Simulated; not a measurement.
# The refractive index n and extinction coefficient k of CsLiMoO₄

CsLiMoO₄ in the cubic space group F4̄3m, a = 8.403 Å. The response was computed with LDA, for independent particles, on a mesh of 6 × 6 × 6 k-points with the bands interpolated in between, with Gaussian lines of 0.17 eV full width. The curves follow from the dielectric function.

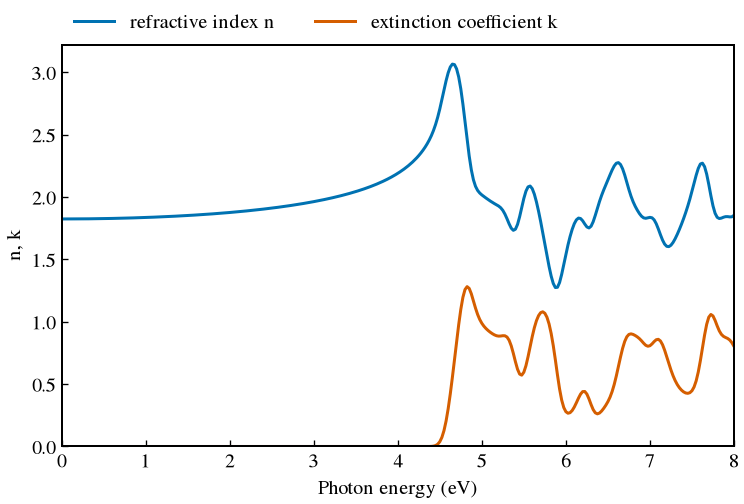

Far below the gap n is 1.82, and at 3 eV it has grown to 1.96. The smallest vertical gap is 4.47 eV. n is largest at 4.7 eV, with 3.07. k, which sets how fast the wave dies away, is largest at 4.8 eV (1.28). Past its maximum n falls steeply while k is large: the anomalous dispersion of a strong absorption band.

Excitons, which would raise the index near the gap, are left out. Local fields are left out too. LDA as a rule gives too small a gap, and with it too large a refractive index. The run says nothing on whether this crystal structure is the stable one.

Run time: 12 s on 4 threads of Intel Xeon 6975P-C (Granite Rapids), shared host (SCF, optical response and bands, LDA, CsLiMoO4, 7 atoms, k-mesh 5×5×5, cutoff 420 eV, dense mesh 6×6×6).
